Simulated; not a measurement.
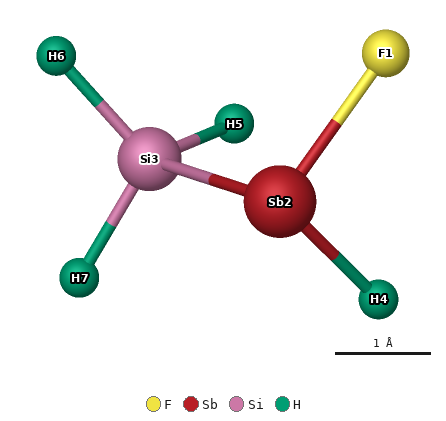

**Figure 1.** The starting structure (ball-and-stick view, seen at a tilt; atoms are numbered from 1 in the order of the input). Sticks mark near contacts.

# SiSbH4F: molecular dynamics

System: SiSbH4F.
Method: UKS r2SCAN/def2-SVP.

The geometry comes from this level: PBE0-D4/def2-TZVP. Figures and captions count atoms from 1; the log counts them from 0 in places.

## The input
```yaml
crystal:
  periodic: [false, false, false]
  atoms:
    - {symbol: F, position_ang: [-0.574821, -2.152168, 1.092010]}
    - {symbol: Sb, position_ang: [-1.480974, -0.853296, -0.010709]}
    - {symbol: Si, position_ang: [0.472104, 0.847479, 0.081587]}
    - {symbol: H, position_ang: [-0.845469, -1.469847, -1.482269]}
    - {symbol: H, position_ang: [1.773877, 0.166131, -0.127461]}
    - {symbol: H, position_ang: [0.469611, 1.541551, 1.394994]}
    - {symbol: H, position_ang: [0.246973, 1.852353, -0.993852]}
basis:
  gaussian: {orbitals: def2-SVP}
magnetization: {spin_polarized: true, initial_magnetization: 0}
hamiltonian: {xc: {name: r2SCAN}}
md: {timestep: 1 fs, n_steps: 20, ensemble: nvt_nose_hoover, temperature: 1500, initial_velocities: maxwell_boltzmann, seed: 556}
```

Command:
```bash
dft run in.yaml --threads 4 --pin off --events-out ev --progress --plain --max-ram 10444MiB
```

## Log
```
Functional definition: r2SCAN
  name "r2SCAN"
  cite "Furness, Kaplan, Ning, Perdew & Sun, J. Phys. Chem. Lett. 11, 8208 (2020) doi:10.1021/acs.jpclett.0c02405"
  cite "Furness, Kaplan, Ning, Perdew & Sun, J. Phys. Chem. Lett. 11, 9248 (2020) doi:10.1021/acs.jpclett.0c03077"
  parent r2scan
  parameter k0 = 0.174
  parameter k1 = 0.065
  parameter a1 = 4.9479
  exchange = r2scan_x(k0 = k0, k1 = k1, a1 = a1)
  correlation = r2scan_c
892 factors; their error is unknown
mean field evaluation 1: about -17190.8900 eV, gradient 2.5e1 eV
mean field evaluation 2: about -17175.8507 eV, gradient 7.0e1 eV
mean field evaluation 4: about -17193.1545 eV, gradient 3.5e0 eV
mean field evaluation 8: about -17193.2449 eV, gradient 3.4e-2 eV
mean field evaluation 16: about -17193.1989 eV, gradient 5.5e-5 eV
mean field -17193.19885886 eV, -631.8384040943 hartree, gradient 5.5e-5 eV, S^2 0.000000; 0 other end points of the search recorded, 0 dependent functions left out
the calculation of the forces begins
reference -17193.19886984 eV, -631.8384044979 hartree; 25, 25 occupied and 53, 53 virtual orbitals, 892 factors
md step     0: t =     0.00 fs  T =  1500.0 K  F+E_penalty+E_count = -17193.19885886 eV  E_kin = 0.969450 eV  conserved = -17192.22940887 eV  (29 SCF iters)
these checks for a lower state are left out or cut short: starts, cluster_reference, orbital_swaps, neighbouring_geometries, increment
892 factors; their error is unknown
mean field -17193.12158023 eV, -631.8355641571 hartree, gradient 2.1e-5 eV, S^2 0.000000; 0 other end points of the search recorded, 0 dependent functions left out
[... from here on the field's lines of each further geometry are left out, up to the last ...]
md step     1: t =     1.00 fs  T =  1385.7 K  F+E_penalty+E_count = -17193.12158023 eV  E_kin = 0.895593 eV  conserved = -17192.22598903 eV  (31 SCF iters)
md step     2: t =     2.00 fs  T =  1111.8 K  F+E_penalty+E_count = -17192.93573536 eV  E_kin = 0.718538 eV  conserved = -17192.21721405 eV  (31 SCF iters)
md step     3: t =     3.00 fs  T =   863.3 K  F+E_penalty+E_count = -17192.76933442 eV  E_kin = 0.557965 eV  conserved = -17192.21143051 eV  (31 SCF iters)
md step     4: t =     4.00 fs  T =   762.2 K  F+E_penalty+E_count = -17192.70651637 eV  E_kin = 0.492628 eV  conserved = -17192.21402899 eV  (31 SCF iters)
md step     5: t =     5.00 fs  T =   767.2 K  F+E_penalty+E_count = -17192.71459737 eV  E_kin = 0.495857 eV  conserved = -17192.21900486 eV  (32 SCF iters)
md step     6: t =     6.00 fs  T =   773.0 K  F+E_penalty+E_count = -17192.71959699 eV  E_kin = 0.499572 eV  conserved = -17192.22046270 eV  (32 SCF iters)
md step     7: t =     7.00 fs  T =   732.3 K  F+E_penalty+E_count = -17192.69170152 eV  E_kin = 0.473258 eV  conserved = -17192.21909855 eV  (32 SCF iters)
md step     8: t =     8.00 fs  T =   662.0 K  F+E_penalty+E_count = -17192.64441875 eV  E_kin = 0.427867 eV  conserved = -17192.21745367 eV  (32 SCF iters)
md step     9: t =     9.00 fs  T =   595.1 K  F+E_penalty+E_count = -17192.60019385 eV  E_kin = 0.384638 eV  conserved = -17192.21672577 eV  (33 SCF iters)
md step    10: t =    10.00 fs  T =   550.8 K  F+E_penalty+E_count = -17192.57129200 eV  E_kin = 0.355956 eV  conserved = -17192.21679442 eV  (34 SCF iters)
md step    11: t =    11.00 fs  T =   534.1 K  F+E_penalty+E_count = -17192.56024487 eV  E_kin = 0.345180 eV  conserved = -17192.21684224 eV  (33 SCF iters)
md step    12: t =    12.00 fs  T =   552.8 K  F+E_penalty+E_count = -17192.57113068 eV  E_kin = 0.357249 eV  conserved = -17192.21602398 eV  (32 SCF iters)
md step    13: t =    13.00 fs  T =   630.8 K  F+E_penalty+E_count = -17192.61995545 eV  E_kin = 0.407676 eV  conserved = -17192.21486820 eV  (32 SCF iters)
md step    14: t =    14.00 fs  T =   790.7 K  F+E_penalty+E_count = -17192.72393122 eV  E_kin = 0.511012 eV  conserved = -17192.21609839 eV  (31 SCF iters)
md step    15: t =    15.00 fs  T =   999.5 K  F+E_penalty+E_count = -17192.86314985 eV  E_kin = 0.645991 eV  conserved = -17192.22113539 eV  (31 SCF iters)
md step    16: t =    16.00 fs  T =  1152.7 K  F+E_penalty+E_count = -17192.96564346 eV  E_kin = 0.744968 eV  conserved = -17192.22565899 eV  (31 SCF iters)
md step    17: t =    17.00 fs  T =  1164.7 K  F+E_penalty+E_count = -17192.97030139 eV  E_kin = 0.752750 eV  conserved = -17192.22365688 eV  (31 SCF iters)
md step    18: t =    18.00 fs  T =  1079.5 K  F+E_penalty+E_count = -17192.90735517 eV  E_kin = 0.697652 eV  conserved = -17192.21692970 eV  (30 SCF iters)
md step    19: t =    19.00 fs  T =  1023.9 K  F+E_penalty+E_count = -17192.86844058 eV  E_kin = 0.661752 eV  conserved = -17192.21500572 eV  (33 SCF iters)
the calculation of the forces begins
reference -17192.87937666 eV, -631.8266633400 hartree; 25, 25 occupied and 53, 53 virtual orbitals, 892 factors
892 factors; their error is unknown
mean field evaluation 192: about -17192.8794 eV, gradient 8.8e-5 eV
mean field -17192.87936566 eV, -631.8266629358 hartree, gradient 2.0e-5 eV, S^2 0.000000; 1 other end points of the search recorded, 0 dependent functions left out
the calculation of the forces begins
reference -17192.87937666 eV, -631.8266633400 hartree; 25, 25 occupied and 53, 53 virtual orbitals, 892 factors
md step    20: t =    20.00 fs  T =  1035.4 K  F+E_penalty+E_count = -17192.87936566 eV  E_kin = 0.669177 eV  conserved = -17192.21961674 eV  (31 SCF iters)
```

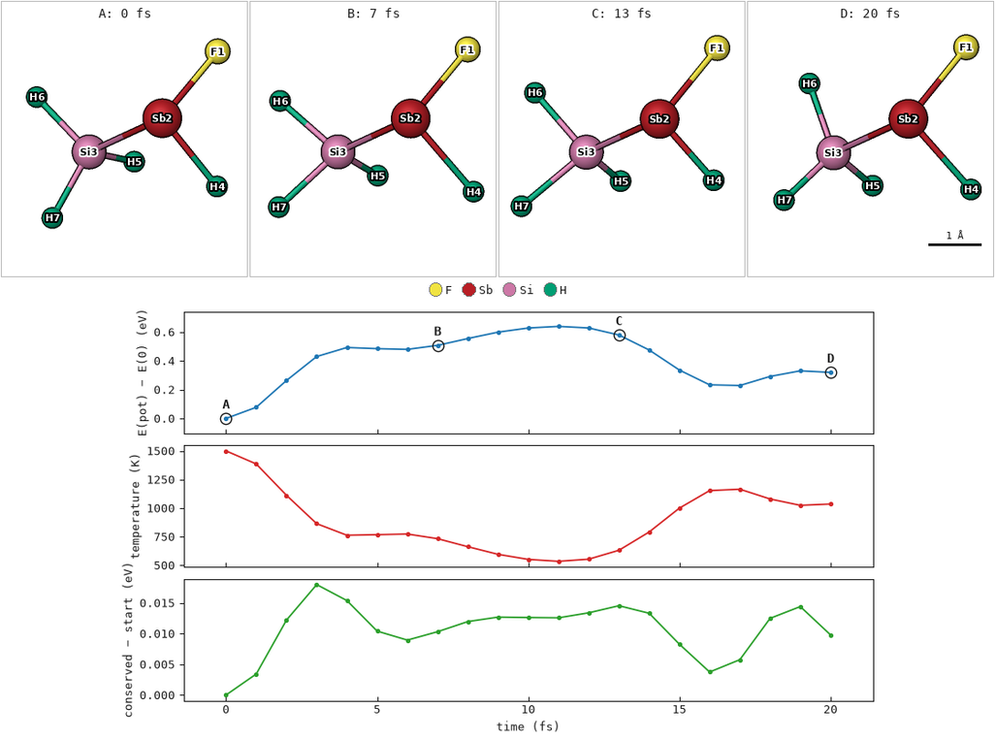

**Figure 2.** Frames of the molecular dynamics (ball-and-stick, seen at a tilt) above the curves, on which the letters mark them. The trajectory kept here has 21 frames over 20 fs. The temperature starts at 1500 K, ranges from 534 to 1500 K and averages 865 K over the second half. The potential energy ends 0.319 eV above its first value. The conserved quantity stays within 0.018 eV. After an unweighted best fit of the last frame on the first, the root-mean-square displacement is 0.26 Å.

```
Total energy: -17192.87937666 eV, -631.8266633400 hartree
Atom 0 at    -0.567229    -2.202485     1.182830 Å, force    -0.591917     0.996135    -0.806172 eV/Å
Atom 1 at    -1.489247    -0.851891    -0.022844 Å, force     1.203231    -1.392503    -0.284591 eV/Å
Atom 2 at     0.499818     0.884626     0.072155 Å, force     1.251107    -2.624117     0.444681 eV/Å
Atom 3 at    -0.878410    -1.623843    -1.575191 Å, force    -0.393940     0.563739     0.994627 eV/Å
Atom 4 at     1.857818     0.434925    -0.515317 Å, force    -0.808390     0.126706     0.273175 eV/Å
Atom 5 at     0.677834     1.014981     1.533879 Å, force     0.004493     0.394717     0.224556 eV/Å
Atom 6 at     0.071761     2.007722    -0.635015 Å, force    -0.664584     1.935322    -0.846276 eV/Å
Dipole moment:    -0.239460     0.494348    -0.282970 e Å
```

## Trajectory as extended XYZ (Å, eV, eV/Å), 14 of the 21 frames kept, from step=0 to step=20
```
7
Properties=species:S:1:pos:R:3:forces:R:3 step=0 time_fs=0.0 energy=-17193.19886 temperature=1500.0
F    -0.5748   -2.1522    1.0920    0.3175  -0.4260   0.4168
Sb   -1.4810   -0.8533   -0.0107   -0.4582   0.3832  -0.2602
Si    0.4721    0.8475    0.0816   -0.0477  -0.0551  -0.0232
H    -0.8455   -1.4698   -1.4823    0.0528  -0.0118  -0.1459
H     1.7739    0.1661   -0.1275    0.1318  -0.0559  -0.0142
H     0.4696    1.5416    1.3950    0.0077   0.0595   0.1243
H     0.2470    1.8524   -0.9939   -0.0038   0.1061  -0.0976
7
Properties=species:S:1:pos:R:3:forces:R:3 step=2 time_fs=2.0 energy=-17192.93573 temperature=1111.8
F    -0.5721   -2.1613    1.1038    0.1206  -0.1028   0.1865
Sb   -1.4823   -0.8523   -0.0116    0.1824  -0.3838  -1.0778
Si    0.4714    0.8476    0.0799    0.9919  -2.0164   0.4657
H    -0.8171   -1.5346   -1.5703   -0.3942   0.4823   0.8946
H     1.8263    0.2053   -0.2039   -0.5030   0.1558   0.2144
H     0.4722    1.5733    1.3222    0.0618   0.2281   1.2192
H     0.2930    1.8901   -0.8178   -0.4596   1.6367  -1.9025
7
Properties=species:S:1:pos:R:3:forces:R:3 step=3 time_fs=3.0 energy=-17192.76933 temperature=863.3
F    -0.5706   -2.1659    1.1098    0.0293   0.0511   0.0704
Sb   -1.4830   -0.8518   -0.0122    0.3872  -0.6516  -1.2512
Si    0.4714    0.8468    0.0792    1.2735  -2.3524   0.3963
H    -0.8077   -1.5611   -1.6035   -0.5099   0.6271   1.1763
H     1.8467    0.2267   -0.2395   -0.7153   0.2062   0.3097
H     0.4743    1.5922    1.3008    0.0902   0.1925   1.5058
H     0.3104    1.9289   -0.7531   -0.5550   1.9271  -2.2074
7
Properties=species:S:1:pos:R:3:forces:R:3 step=5 time_fs=5.0 energy=-17192.71460 temperature=767.2
F    -0.5676   -2.1751    1.1219   -0.1335   0.3229  -0.1496
Sb   -1.4842   -0.8510   -0.0137    0.6274  -0.9977  -1.2760
Si    0.4729    0.8429    0.0783    1.2634  -0.6009  -0.2615
H    -0.8041   -1.5952   -1.6347   -0.5914   0.7585   1.4055
H     1.8659    0.2755   -0.3013   -0.8424   0.1813   0.4156
H     0.4812    1.6337    1.3013    0.1299  -0.2680   1.2141
H     0.3294    2.0579   -0.6846   -0.4535   0.6038  -1.3482
7
Properties=species:S:1:pos:R:3:forces:R:3 step=6 time_fs=6.0 energy=-17192.71960 temperature=773.0
F    -0.5662   -2.1795    1.1279   -0.2037   0.4368  -0.2497
Sb   -1.4847   -0.8507   -0.0146    0.6812  -1.0890  -1.1652
Si    0.4743    0.8404    0.0777    1.0773   0.7514  -0.4091
H    -0.8107   -1.6016   -1.6304   -0.5743   0.7586   1.3888
H     1.8635    0.3027   -0.3264   -0.7500   0.1112   0.4156
H     0.4864    1.6520    1.3203    0.1371  -0.5968   0.7839
H     0.3320    2.1353   -0.6725   -0.3676  -0.3722  -0.7643
7
Properties=species:S:1:pos:R:3:forces:R:3 step=8 time_fs=8.0 energy=-17192.64442 temperature=662.0
F    -0.5637   -2.1875    1.1395   -0.3192   0.6191  -0.4255
Sb   -1.4856   -0.8504   -0.0166    0.6593  -1.0901  -0.6825
Si    0.4781    0.8367    0.0761    0.4725   2.7613  -0.1592
H    -0.8399   -1.5930   -1.5830   -0.4212   0.6138   1.0732
H     1.8389    0.3593   -0.3651   -0.2685  -0.1204   0.2961
H     0.5009    1.6687    1.3764    0.1307  -1.1130  -0.0727
H     0.3273    2.2723   -0.6660   -0.2536  -1.6707  -0.0294
7
Properties=species:S:1:pos:R:3:forces:R:3 step=9 time_fs=9.0 energy=-17192.60019 temperature=595.1
F    -0.5627   -2.1911    1.1449   -0.3650   0.6893  -0.5014
Sb   -1.4860   -0.8504   -0.0177    0.5681  -0.9736  -0.2623
Si    0.4803    0.8361    0.0752    0.0829   3.3202   0.0795
H    -0.8611   -1.5794   -1.5428   -0.2668   0.4431   0.7249
H     1.8214    0.3864   -0.3798    0.0804  -0.2621   0.1838
H     0.5100    1.6621    1.4054    0.1216  -1.2408  -0.3777
H     0.3211    2.3192   -0.6645   -0.2212  -1.9761   0.1531
7
Properties=species:S:1:pos:R:3:forces:R:3 step=11 time_fs=11.0 energy=-17192.56025 temperature=534.1
F    -0.5613   -2.1972    1.1551   -0.4371   0.7966  -0.6308
Sb   -1.4866   -0.8506   -0.0200    0.1844  -0.4453   1.0653
Si    0.4847    0.8384    0.0736   -0.6199   3.6859   0.4544
H    -0.9089   -1.5419   -1.4466    0.2427  -0.1632  -0.4833
H     1.7920    0.4320   -0.4052    0.7142  -0.5033  -0.0541
H     0.5316    1.6129    1.4506    0.1016  -1.2365  -0.6635
H     0.3026    2.3551   -0.6563   -0.1857  -2.1342   0.3120
7
Properties=species:S:1:pos:R:3:forces:R:3 step=12 time_fs=12.0 energy=-17192.57113 temperature=552.8
F    -0.5609   -2.1996    1.1597   -0.4663   0.8385  -0.6844
Sb   -1.4869   -0.8507   -0.0210   -0.0756  -0.0739   1.9014
Si    0.4866    0.8415    0.0730   -0.7743   3.5012   0.4981
H    -0.9307   -1.5238   -1.4021    0.5650  -0.5640  -1.2722
H     1.7863    0.4481   -0.4181    0.8392  -0.5577  -0.1171
H     0.5440    1.5703    1.4641    0.0943  -1.1206  -0.6394
H     0.2906    2.3425   -0.6479   -0.1823  -2.0234   0.3136
7
Properties=species:S:1:pos:R:3:forces:R:3 step=14 time_fs=14.0 energy=-17192.72393 temperature=790.7
F    -0.5608   -2.2032    1.1679   -0.5164   0.9091  -0.7660
Sb   -1.4875   -0.8510   -0.0225   -0.3590   0.3964   2.9833
Si    0.4897    0.8511    0.0723   -0.4847   2.2713   0.2569
H    -0.9555   -1.5072   -1.3561    0.9652  -1.0897  -2.2863
H     1.7982    0.4643   -0.4473    0.5353  -0.4907  -0.0439
H     0.5714    1.4545    1.4741    0.0949  -0.7094  -0.2511
H     0.2611    2.2616   -0.6227   -0.2354  -1.2870   0.1071
7
Properties=species:S:1:pos:R:3:forces:R:3 step=15 time_fs=15.0 energy=-17192.86315 temperature=999.5
F    -0.5612   -2.2043    1.1714   -0.5379   0.9396  -0.7925
Sb   -1.4878   -0.8511   -0.0230   -0.2206   0.2741   2.8059
Si    0.4909    0.8572    0.0721   -0.0997   1.1655   0.1001
H    -0.9547   -1.5137   -1.3644    0.8774  -0.9971  -2.0884
H     1.8130    0.4651   -0.4629    0.2017  -0.3921   0.0613
H     0.5864    1.3853    1.4744    0.1050  -0.4525   0.0787
H     0.2432    2.2004   -0.6078   -0.3259  -0.5376  -0.1651
7
Properties=species:S:1:pos:R:3:forces:R:3 step=17 time_fs=17.0 energy=-17192.97030 temperature=1164.7
F    -0.5627   -2.2051    1.1772   -0.5728   0.9867  -0.8183
Sb   -1.4885   -0.8513   -0.0232    0.4432  -0.4953   1.4126
Si    0.4935    0.8701    0.0718    0.8783  -1.7147   0.2351
H    -0.9302   -1.5525   -1.4351    0.2951  -0.2888  -0.6792
H     1.8451    0.4565   -0.4913   -0.4493  -0.1540   0.2566
H     0.6197    1.2361    1.4803    0.1250   0.0059   0.6701
H     0.1965    2.0723   -0.5868   -0.7195   1.6603  -1.0770
7
Properties=species:S:1:pos:R:3:forces:R:3 step=18 time_fs=18.0 energy=-17192.90735 temperature=1079.5
F    -0.5639   -2.2047    1.1795   -0.5848   0.9996  -0.8200
Sb   -1.4888   -0.8514   -0.0231    0.7726  -0.8906   0.6844
Si    0.4951    0.8759    0.0717    1.2966  -2.8215   0.4850
H    -0.9122   -1.5779   -1.4840   -0.0035   0.0807   0.0466
H     1.8561    0.4494   -0.5023   -0.6696  -0.0411   0.3057
H     0.6381    1.1605    1.4917    0.1123   0.1632   0.7273
H     0.1638    2.0265   -0.5894   -0.9236   2.5097  -1.4289
7
Properties=species:S:1:pos:R:3:forces:R:3 step=20 time_fs=20.0 energy=-17192.87937 temperature=1035.4
F    -0.5672   -2.2025    1.1828   -0.5919   0.9961  -0.8062
Sb   -1.4892   -0.8519   -0.0228    1.2032  -1.3925  -0.2846
Si    0.4998    0.8846    0.0722    1.2511  -2.6241   0.4447
H    -0.8784   -1.6238   -1.5752   -0.3939   0.5637   0.9946
H     1.8578    0.4349   -0.5153   -0.8084   0.1267   0.2732
H     0.6778    1.0150    1.5339    0.0045   0.3947   0.2246
H     0.0718    2.0077   -0.6350   -0.6646   1.9353  -0.8463
```

## Summary

```json
{"quantity": "outcome", "value": "finished"}
{"quantity": "mean temperature over the second half", "value": "865 K"}
{"quantity": "trajectory", "value": "20 steps, 20 fs"}
{"quantity": "ensemble", "value": "nvt_nose_hoover"}
{"quantity": "temperature in the input", "value": "1500 K"}
{"quantity": "time step", "value": "1 fs"}
{"quantity": "potential energy (last step)", "value": "−17192.8794 eV"}
{"quantity": "SCF solution under orbital rotations (last step)", "value": "stable"}
{"quantity": "largest force (length of the vector) (last step)", "value": "2.941 eV/Å"}
{"quantity": "dipole moment (last step)", "value": "2.97 D"}
{"quantity": "hardware", "value": "4 threads of Arm Neoverse V2, 23 GiB of memory available, shared host"}
{"quantity": "wall time", "value": "48 s (CPU time 3 min)"}
{"quantity": "peak memory", "value": "0.21 GiB"}
```

## Remarks

So short a trajectory is not equilibrated. The mean temperature stays far from the 1500 K of the thermostat over the second half: the run isn't equilibrated.
